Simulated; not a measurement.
**Li7Sb: a closer look at a trial structure**

Aim: for this structure of Li7Sb, see whether it has a gap, which orbitals make up the states near it and how charge is shared, tighten the relaxation and test it by its phonons.

Computed with an electronic-structure code (DFT PBE, scalar-relativistic, plane waves, PAW, unless a step's input says otherwise).

1 further run of the same task is left out (set aside as unsound or not needed).

## (1) The system as given

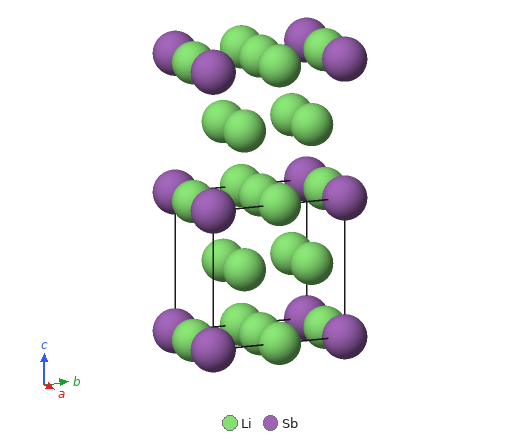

The starting structure, seen slightly off an axis (lithium green, antimony purple). 1×1×2 cells are drawn. Atoms on the faces are drawn again on the opposite ones.

Coordinates:

```
Li Sb
1.0
     6.04659    0.00000    0.00000
    -3.02329    5.23650    0.00000
     0.00000    0.00000    4.74614
Li Sb
7 1
Direct
  0.00523 0.50262 0.00000
  0.49738 0.99477 0.00000
  0.49738 0.50262 0.00000
  0.15946 0.84054 0.50000
  0.15946 0.31891 0.50000
  0.68109 0.84054 0.50000
  0.66667 0.33333 0.50000
  0.00000 0.00000 0.00000
```

The cell was relaxed beforehand at this level, from a database cell with other species swapped in; it is a trial structure. At a tolerance of 0.05 Å it has space group P-6m2 (No. 187); it has 18.78 Å³/atom, an uncorrected energy of -0.25 eV/atom over the elements.

## (2) Electronic structure at the relaxed geometry

Contents of input.yaml:

```yaml
crystal:
  lattice:
    - [6.0465859807, 3.0e-09, 0.0]
    - [-3.0232929929, 5.236497064, 0.0]
    - [0.0, 0.0, 4.7461426384]
  atoms:
    - { symbol: Li, position: [1.0052302059, 0.5026151029, 0.0] }
    - { symbol: Li, position: [0.4973848971, -0.0052302059, 0.0] }
    - { symbol: Li, position: [0.4973848971, 0.5026151029, 0.0] }
    - { symbol: Li, position: [0.1594554175, 0.8405445825, 0.5] }
    - { symbol: Li, position: [0.1594554175, 0.318910835, 0.5] }
    - { symbol: Li, position: [0.681089165, 0.8405445825, 0.5] }
    - { symbol: Li, position: [0.6666666667, 0.3333333333, 0.5] }
    - { symbol: Sb, position: [0.0, 0.0, 0.0] }
basis:
  ecutwfc: 420
kpoints:
  mp_grid: { grid: [9, 9, 8] }
  band_path:
    path:
      - [[0.0, 0.0, 0.0], [0.5, 0.0, 0.0], [0.33333333, 0.33333333, 0.0], [0.0, 0.0, 0.0], [0.0, 0.0, 0.5], [0.5, 0.0, 0.5], [0.33333333, 0.33333333, 0.5], [0.0, 0.0, 0.5]]
      - [[0.5, 0.0, 0.5], [0.5, 0.0, 0.0]]
      - [[0.33333333, 0.33333333, 0.5], [0.33333333, 0.33333333, 0.0]]
    npoints: 14
hamiltonian:
  xc: pbe
scf:
  occupations: { method: gaussian, width: 0.1 }
  n_extra_bands: 20
output:
  forces: true
  stress: true
  eigenvalues: true
  populations: true
  dos: { projected: true, de: 0.02, nscf_kmesh: { grid: [11, 11, 10] } }
  bader: true
  write_density: true
  write_potential: true
  elf: true
  volumetric_format: npy
```

Run with:

```
dft run input.yaml --threads 1 --pin off --max-ram 2560MiB --backend cpu --events-out ev --progress --plain --runs-dir out
```

The log of the run:

```text
Warning: RAYON_NUM_THREADS=1 ignored (pool sized by the plan → 1); use --threads N
scf.n_extra_bands = 20 over 18 filled bands (N_el = 36.0): the run solves 38 bands
Engine: dft, x86_64-unknown-linux-gnu
Pseudopotentials: kind: paw
Pseudopotential: Li, paw, valence charge 3, recommended cutoff 420 eV (normal), Li.paw
Pseudopotential: Sb, paw, valence charge 15, recommended cutoff 420 eV (normal), Sb.paw
Functional definition: PBE
  parameter kappa = 0.804
  parameter beta = 0.06672455060314922
  exchange = pbe_x(kappa = kappa, mu = beta*pi^2/3)
  correlation = pbe_c(beta = beta)
Crystal: 8 atoms, lattice volume = 150.277 Å³
Basis set: ecut = 420 eV, 2925 PW (Γ), exchange–correlation on 90×90×64 points (8 copies of the dense FFT grid, shifted against one another)
Bands: 38, of which v1, the nominal top of the filled ones, is band 18 counted from 1 (17 counted from 0)
Symmetry: 12 space group operations
Space group: P-6m2 (ITA 187), of the structure as read, at distance tolerance 5.3e-5 Å
k-points: 60 of 648 (time reversal used)
Non-local potential: Li, projectors of the file, l = 0: 3, l = 1: 2, l = 2: 1
Non-local potential: Sb, projectors of the file, l = 0: 2, l = 1: 2, l = 2: 2, l = 3: 2
PAW form: soft (Blöchl's): semilocal exchange-correlation on the pseudo side does not see the compensation charge
PAW one-centre angular grid: Li, 110 points (default); XC on 64 Gauss nodes
PAW one-centre angular grid: Sb, 590 points (default); XC on 64 Gauss nodes
Initial density: superposition of atomic densities (neutral atoms: chi_scale 0, normalization atom), corrected by the library's trained network
Initial wavefunctions: pseudopotential atomic-orbital guess
Functional: x = pbe(κ = 0.804, μ = 0.2195149727645171), c = pbe(β = 0.06672455060314922)
SCF iter   1: F=—  HF=-7919.333015 eV  |F-HF|=—  |Δ(HF+E_count)|=         —  Δρ=1.59e-3  dr2=1.03e-2  ethr=1.77e-3  ⟨swp⟩=8.9  Hψ=12970  notcnv=0  defer=393
preconditioner: auto → Kerker (q_TF=auto, 2.150 Å⁻¹)  [metal: Δε(μ)=0.023 eV  Ē_g=9.194 eV  σ=0.100 eV  W_gap=0.13  n_scr=26 (ndim 8)  ℏωp=10.5 eV  f_vac=0.000  D(μ)=2.63/eV (n_scr^D=8)]
SCF iter   2: F=—  HF=-7919.331970 eV  |F-HF|=—  |Δ(HF+E_count)|=   1.04e-3  Δρ=1.05e-3  dr2=4.21e-3  ethr=2.86e-5  ⟨swp⟩=1.0  Hψ=2761  notcnv=0  defer=430
SCF iter   3: F=—  HF=-7919.331474 eV  |F-HF|=—  |Δ(HF+E_count)|=   4.97e-4  Δρ=3.57e-4  dr2=4.96e-4  ethr=1.17e-5  ⟨swp⟩=2.2  Hψ=1965  notcnv=0  defer=430
SCF iter   4: F=—  HF=-7919.331332 eV  |F-HF|=—  |Δ(HF+E_count)|=   1.41e-4  Δρ=1.07e-4  dr2=4.52e-5  ethr=1.38e-6  ⟨swp⟩=2.3  Hψ=1949  notcnv=0  defer=430
SCF iter   5: F=—  HF=-7919.331323 eV  |F-HF|=—  |Δ(HF+E_count)|=   8.73e-6  Δρ=2.93e-5  dr2=3.80e-6  ethr=1.26e-7  ⟨swp⟩=2.5  Hψ=2191  notcnv=0  defer=430
SCF iter   6: F=—  HF=-7919.331323 eV  |F-HF|=—  |Δ(HF+E_count)|=   5.68e-7  Δρ=9.07e-6  dr2=3.22e-7  ethr=1.06e-8  ⟨swp⟩=2.0  Hψ=1845  notcnv=0  defer=430
SCF iter   7: F=-7919.331323 eV  HF=-7919.331323 eV  |F-HF|=1.60e-8  |Δ(HF+E_count)|=   9.38e-8  Δρ=2.66e-6  dr2=2.31e-8  ethr=2.78e-10  ⟨swp⟩=16.6  Hψ=15392  notcnv=0
SCF 1 converged in 7 iterations: F = -7919.331323 eV  dr2 = 2.31e-8
NSCF: frozen V_eff on 129 k-points
NSCF: frozen V_eff on 96 k-points
SCF converged after 7 iterations
Free energy (F): -7919.331323 eV
Harris-Foulkes:  -7919.331323 eV  (|F-HF|=1.60e-8)
Internal energy: -7919.317992 eV  (E = F + TS)
E sigma→0 (E₀):  -7919.324658 eV
Entropy (-TS):   -0.013330 eV (-1.666 meV/atom)
Fermi energy:    3.466874 eV
--- Per-component energies (eV) ---
  E_band       = -853.750978
  E_kinetic    = 358.627216
  E_local      = -3041.602228  (includes V_loc(G=0)·N_el)
  E_nonlocal   = 130.524164
  E_hartree    = 1237.364418
  E_xc         = -211.271807
  E_vxc        = -190.195101  (∫ρ·V_xc dr)
  E_paw        = -4723.961157  (= ΣΔE_a)
  E_vpaw       = -585.839467  (= ΣTr[D̂ρ^β])
  E_aug_tail   = 0.000115  (compensation charges beyond the density's cutoff)
  E_ewald      = -1668.998714
  E_smearing   = -0.013330  (= −TS)
  E_closure    = 0.000000  (closes the sum)
  Σ components = -7919.331323   (vs F -7919.331323, Δ=0.00e0)
--- Forces (eV/Å), atoms counted from 1 ---
  atom   1  Li    -0.00107637    -0.00062144     0.00000000
  atom   2  Li    -0.00000000     0.00124289     0.00000000
  atom   3  Li     0.00107637    -0.00062144     0.00000000
  atom   4  Li    -0.00092330     0.00053307     0.00000000
  atom   5  Li     0.00000000    -0.00106614     0.00000000
  atom   6  Li     0.00092330     0.00053307     0.00000000
  atom   7  Li     0.00000000     0.00000000     0.00000000
  atom   8  Sb    -0.00000000    -0.00000000     0.00000000
  max |Σ_I F_I| component: 6.19e-17 eV/Å
--- Stress (GPa, compression-positive) ---
        0.000524      -0.000000       0.000000
       -0.000000       0.000524       0.000000
        0.000000       0.000000      -0.001600
  P = ⅓ Tr σ = -0.0002 GPa (-0.002 kbar)
--- Band table (eV; the first three rows and the last of 60) ---
  k-point 0: bands = ["-43.2900", "-43.1965", "-43.1860", "-43.1860", "-43.0993", "-43.0881", "-43.0881", "-25.1908", "-25.1908", "-25.1710", "-25.1710", "-25.1682", "-5.8403", "0.8268", "0.8268", "1.2020", "1.4156", "3.2787", "3.7789", "3.7789", "5.2269", "5.9045", "7.8211", "7.8211", "8.3763", "8.8433", "8.8433", "8.9236", "8.9236", "9.2555", "10.5402", "10.5402", "10.9249", "11.0044", "11.0044", "11.2660", "14.3344", "15.0432"]
  k-point 1: bands = ["-43.2899", "-43.1965", "-43.1860", "-43.1860", "-43.0994", "-43.0881", "-43.0881", "-25.1908", "-25.1908", "-25.1710", "-25.1710", "-25.1680", "-5.8108", "0.8309", "0.8609", "0.8609", "1.5392", "3.3633", "3.7818", "3.7818", "5.3620", "5.7720", "7.5042", "7.5042", "7.9115", "7.9115", "8.1759", "9.7219", "9.9073", "9.9073", "10.8916", "10.8916", "11.3617", "11.4371", "11.4371", "11.5584", "14.3036", "14.9001"]
  k-point 2: bands = ["-43.2897", "-43.1964", "-43.1859", "-43.1859", "-43.0996", "-43.0882", "-43.0882", "-25.1908", "-25.1908", "-25.1710", "-25.1710", "-25.1675", "-5.7363", "0.2086", "0.9482", "0.9482", "1.7943", "3.4847", "3.7836", "3.7836", "4.5409", "6.7122", "6.9229", "6.9229", "7.1897", "7.1897", "7.8508", "10.5634", "10.5634", "11.0947", "11.6448", "11.9405", "11.9405", "12.5746", "12.5746", "12.7961", "14.1830", "14.1830"]
  k-point 59: bands = ["-43.2892", "-43.1920", "-43.1902", "-43.1858", "-43.0970", "-43.0915", "-43.0883", "-25.1909", "-25.1909", "-25.1710", "-25.1710", "-25.1669", "-5.5938", "-0.0117", "0.5846", "0.6029", "1.9957", "2.1353", "3.9992", "4.5775", "4.8597", "5.8244", "6.5103", "8.8662", "9.2306", "9.2646", "9.9306", "10.5668", "10.5908", "10.7087", "10.9401", "10.9542", "10.9592", "11.2437", "11.4657", "11.8431", "11.9849", "13.3044"]
--- Löwdin populations: 8 sites ---
  site symbol       q [e]
     0     Li      2.6254
     1     Li      2.6254
     2     Li      2.6254
     3     Li      2.6710
     4     Li      2.6710
     5     Li      2.6710
     6     Li      3.0835
     7     Sb     16.2839
  spilling = 0.020644 (of n_electrons = 36.000000)
--- Bader charges: 8 sites ---
  site symbol  charge [e]  shift [e] shared [e]
     0     Li      0.8100     0.0002     0.5392
     1     Li      0.8100     0.0002     0.5391
     2     Li      0.8100     0.0002     0.5391
     3     Li      0.8080     0.0002     0.4871
     4     Li      0.8080     0.0002     0.4871
     5     Li      0.8080     0.0002     0.4871
     6     Li      0.7671     0.0014     0.0126
     7     Sb     -3.0913     0.0016    -3.0913
  maxima off the nuclei: 3, with 2.5297 electrons
  on the straight line to a nucleus their density falls by 3.1e-2 to 4.5e-2 of itself; PAW files or a low cutoff
  can make one that falls by little (a run on other files and one at a higher cutoff tell): if they did, read the shared
  charge, to which what the maxima have on the atom's side is counted
  estimated error of the sums over rays = 7.7e-4 e
```

It took 4.3 min on 1 thread of Intel Xeon Platinum 8259CL at 2.50GHz (Skylake/Cascade Lake), shared host; peak memory 0.76 GiB.

Site by site:

```csv
atom,Löwdin electrons
Li1,2.63
Li2,2.63
Li3,2.63
Li4,2.67
Li5,2.67
Li6,2.67
Li7,3.08
Sb8,16.28
```

The Löwdin counts miss 0.74 of the 36 electrons, which the atomic orbitals do not span, so they are no charges.

From bands.tsv, the levels nearest the Fermi level at the path's corners, in eV from the Fermi level:

```tsv
point	band 15	band 16	band 17	band 18	band 19	band 20	band 21	band 22
Γ	-2.64	-2.27	-2.05	-0.19	0.31	0.31	1.76	2.44
M	-2.79	-1.68	-1.63	0.78	1.14	1.32	1.73	2.43
K	-3.46	-1.62	-0.27	0.08	0.56	1.55	1.62	1.99
Γ	-2.64	-2.27	-2.05	-0.19	0.31	0.31	1.76	2.44
A	-2.38	-2.38	-0.82	-0.61	0.30	0.30	0.47	2.98
L	-3.11	-2.40	-1.74	-0.39	-0.29	0.11	2.18	3.34
H	-2.88	-2.86	-1.47	-1.33	0.53	1.11	1.39	2.36
A	-2.38	-2.38	-0.82	-0.61	0.30	0.30	0.47	2.98
L	-3.11	-2.40	-1.74	-0.39	-0.29	0.11	2.18	3.34
M	-2.79	-1.68	-1.63	0.78	1.14	1.32	1.73	2.43
H	-2.88	-2.86	-1.47	-1.33	0.53	1.11	1.39	2.36
K	-3.46	-1.62	-0.27	0.08	0.56	1.55	1.62	1.99
```

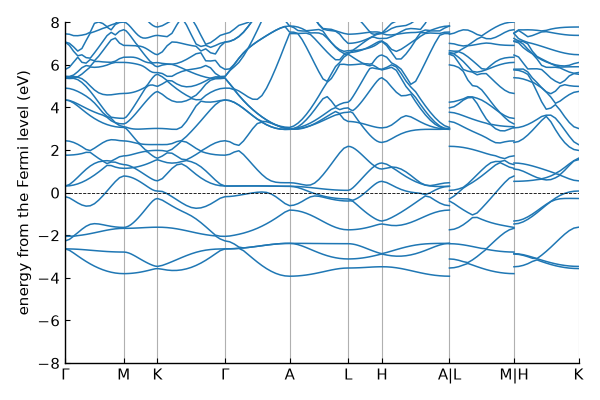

Bands along the path. Deeper bands lie below the window drawn.

Counts of states by energy window (eV from the Fermi level), total and by projection:

```csv
from,to,total,Li 2s,Sb 5p
-8,-7,0.00,0.00,0.00
-7,-6,0.00,0.00,0.00
-6,-5,0.00,0.00,0.00
-5,-4,0.00,0.00,0.00
-4,-3,2.76,1.31,1.31
-3,-2,2.96,0.63,2.17
-2,-1,1.86,1.06,0.55
-1,0,2.43,1.48,0.47
0,1,3.34,1.48,0.30
1,2,2.64,0.96,0.34
2,3,1.76,0.53,0.08
3,4,3.95,1.30,0.10
4,5,3.99,0.92,0.14
5,6,3.78,0.70,0.11
```

A further 26 or so states lie below the table's range.

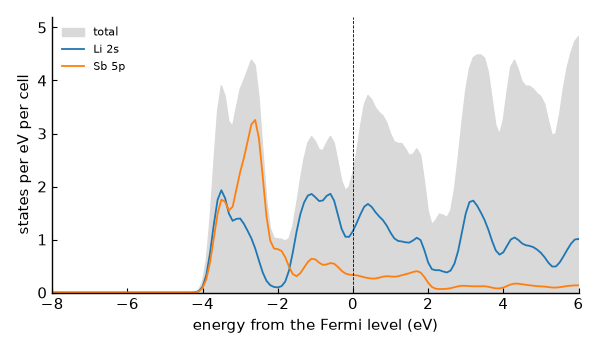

Total and projected density of states, smoothed over about 0.40 eV.

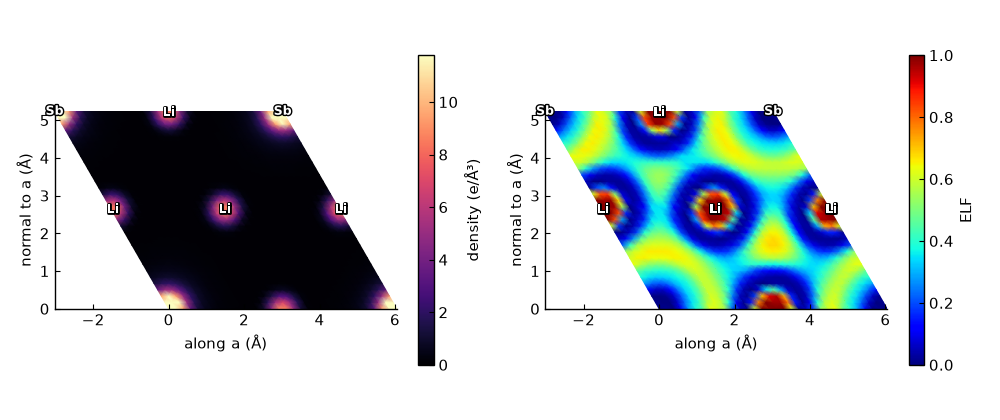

Density (left) and ELF (right) in a lattice plane of the grid's cell (edges 6.05 and 6.05 Å, at 0.000 of the third edge), which holds Li and Sb. Only atoms in the plane are labelled; the density scale stops at 11.78 e/Å³. Both are smooth fields of the valence electrons: close to the nuclei they are not physical.

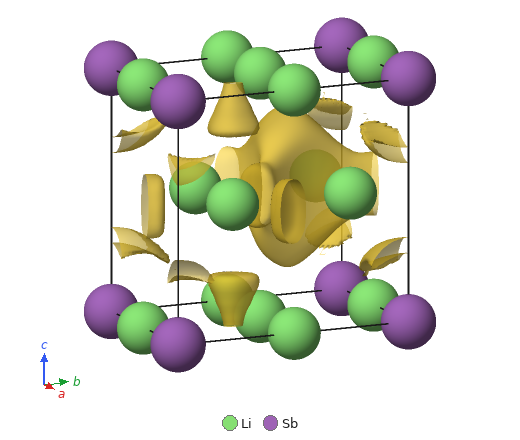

Surface of ELF = 0.67, drawn in one cell.

The highest ELF values outside the cores: 0.86 between the atoms, 1.7 Å from Li; 0.73 on the Li–Li line, 1.6 Å from Li; 0.71 on the Sb–Li line, 1.5 Å from Sb.

## (3) Tight relaxation for the response runs, on the response runs' mesh and smearing

Contents of input.yaml:

```yaml
crystal:
  lattice:
    - [6.0465859807, 3.0e-09, 0.0]
    - [-3.0232929929, 5.236497064, 0.0]
    - [0.0, 0.0, 4.7461426384]
  atoms:
    - { symbol: Li, position: [1.0052302059, 0.5026151029, 0.0] }
    - { symbol: Li, position: [0.4973848971, -0.0052302059, 0.0] }
    - { symbol: Li, position: [0.4973848971, 0.5026151029, 0.0] }
    - { symbol: Li, position: [0.1594554175, 0.8405445825, 0.5] }
    - { symbol: Li, position: [0.1594554175, 0.318910835, 0.5] }
    - { symbol: Li, position: [0.681089165, 0.8405445825, 0.5] }
    - { symbol: Li, position: [0.6666666667, 0.3333333333, 0.5] }
    - { symbol: Sb, position: [0.0, 0.0, 0.0] }
basis:
  ecutwfc: 420
kpoints:
  mp_grid: { grid: [9, 9, 8] }
hamiltonian:
  xc: pbe
scf:
  occupations: { method: fermi_dirac, width: 0.15 }
output:
  forces: true
  stress: true
  eigenvalues: true
relax:
  adjacent_minimum: "off"
  f_tol: 0.001
  max_steps: 60
  cell: { stress_tol: 0.01 }
```

Run with:

```
dft run input.yaml --threads 1 --pin off --max-ram 2560MiB --backend cpu --events-out ev --progress --plain --runs-dir out
```

The log of the run, shortened:

```text
Warning: RAYON_NUM_THREADS=1 ignored (pool sized by the plan → 1); use --threads N
band count auto-derived: 27 (N_el = 36.0; filled up to band 18; 26 by the electrons, moments and atoms)
[...]
[... 4 set-up lines as earlier in the session ...]
[...]
Crystal: 8 atoms, lattice volume = 150.277 Å³
Basis set: ecut = 420 eV, 2925 PW (Γ), exchange–correlation on 90×90×64 points (8 copies of the dense FFT grid, shifted against one another)
Bands: 27, of which v1, the nominal top of the filled ones, is band 18 counted from 1 (17 counted from 0)
[... 2 set-up lines as earlier in the session ...]
k-points: 60 of 648 (time reversal used)
[...]
[... band rows left out ...]
[...]
--- Relaxed structure (3 steps of the walk, 3 accepted, 1 SCFs on fresh bases) ---
  F+E_penalty+E_count = -7919.41875798 eV   max|allowed force component| = 2.534e-4 eV/Å   (the final SCF, on the basis selected at the relaxed cell)
  cell:  # Å, volume = 150.3670 Å³
    - [6.045357127103181, 2.971639106042779e-9, 0.0]
    - [-3.0226785661251063, 5.235432845534848, 0.0]
    - [0.0, 0.0, 4.7509229307206]
  atoms:
    - { symbol: Li, position: [1.0049561433555485, 0.5024780716777743, 0.0] }
    - { symbol: Li, position: [0.49752192832222586, -0.00495614335554847, 0.0] }
    - { symbol: Li, position: [0.49752192832222586, 0.5024780716777743, 0.0] }
    - { symbol: Li, position: [0.15939214088519532, 0.8406078591148045, 0.5] }
    - { symbol: Li, position: [0.15939214088519535, 0.3187842817703906, 0.5] }
    - { symbol: Li, position: [0.6812157182296092, 0.8406078591148046, 0.5] }
    - { symbol: Li, position: [0.6666666666666669, 0.3333333333333333, 0.5] }
    - { symbol: Sb, position: [3.756672916630011e-18, -4.6207530876320126e-18, 0.0] }
```

Run time: 79 s. Hardware: 1 thread of Intel Xeon Platinum 8259CL at 2.50GHz (Skylake/Cascade Lake), shared host; peak memory 0.57 GiB.

Relaxation path:

| step | energy from step 1 (eV/cell) | largest force component (eV/Å) | pressure (GPa) | volume (Å³) |
| --- | --- | --- | --- | --- |
| 1 | 0.0000 | 0.0034 | 0.01 | 150.28 |
| 2 | 0.0000 | 0.0052 | 0.00 | 150.37 |
| 3 | 0.0000 | 0.0002 | 0.00 | 150.37 |
| 4 | 0.0000 | 0.0003 | 0.00 | 150.37 |

Step 1 is the start. Step 4 repeats the geometry before it on a plane-wave basis chosen anew for that cell, so its energy need not be comparable with the rows above.

|  | before | after | change |
| --- | --- | --- | --- |
| a (Å) | 6.047 | 6.045 | 0.0 % |
| b (Å) | 6.047 | 6.045 | 0.0 % |
| c (Å) | 4.746 | 4.751 | +0.1 % |
| volume (Å³/atom) | 18.78 | 18.80 | +0.1 % |
| shortest distance (Å) | 2.892 | 2.891 | -0.1 % |
| space group (0.01 Å) | P-6m2 | P-6m2 | same |

Forces and stress were held to the start's 12 operations: a distortion of lower symmetry was not tested.

## (4) A further run, with the input changed

Contents of input.yaml:

```yaml
crystal:
  lattice:
    - [6.0453571271, 3.0e-09, 0.0]
    - [-3.0226785661, 5.2354328455, 0.0]
    - [0.0, 0.0, 4.7509229307]
  atoms:
    - { symbol: Li, position: [1.0049561434, 0.5024780717, 0.0] }
    - { symbol: Li, position: [0.4975219283, -0.0049561434, 0.0] }
    - { symbol: Li, position: [0.4975219283, 0.5024780717, 0.0] }
    - { symbol: Li, position: [0.1593921409, 0.8406078591, 0.5] }
    - { symbol: Li, position: [0.1593921409, 0.3187842818, 0.5] }
    - { symbol: Li, position: [0.6812157182, 0.8406078591, 0.5] }
    - { symbol: Li, position: [0.6666666667, 0.3333333333, 0.5] }
    - { symbol: Sb, position: [0.0, 0.0, 0.0] }
basis:
  ecutwfc: 420
kpoints:
  mp_grid: { grid: [9, 9, 8] }
  KSPACING: 400
hamiltonian:
  xc: pbe
scf:
  occupations: { method: fermi_dirac, width: 0.15 }
  max_iter: 60
output:
  forces: true
  eigenvalues: true
  stress: true
```

Run with:

```
dft run input.yaml --threads 1 --pin off --max-ram 2560MiB --backend cpu --events-out ev --progress --plain --runs-dir out
```

The log of the run:

```text
Error: YAML parse error: error: line 19 column 3: unknown field `KSPACING`, expected one of mp_grid, list, band_path, initial_grid, further_shifts
  --> <input>:19:3
   |
17 | kpoints:
18 |   mp_grid: { grid: [9, 9, 8] }
19 |   KSPACING: 400
   |   ^ unknown field `KSPACING`, expected one of mp_grid, list, band_path, initial_grid, further_shifts
20 | hamiltonian:
21 |   xc: pbe
   |
```

It took 0.03 s on 1 thread of Intel Xeon Platinum 8259CL at 2.50GHz (Skylake/Cascade Lake), shared host; peak memory 0.029 GiB.

## (5) Diagnosis

The program refused the input before any cycle. It says: «line 19 column 3: unknown field `KSPACING`, expected one of mp_grid, list, band_path, initial_grid, further_shifts»

In the input, kpoints.KSPACING is 400. A setting was typed under another program's name, or in the wrong section.

What to do: delete kpoints.KSPACING.

[end of part 1 of 2]
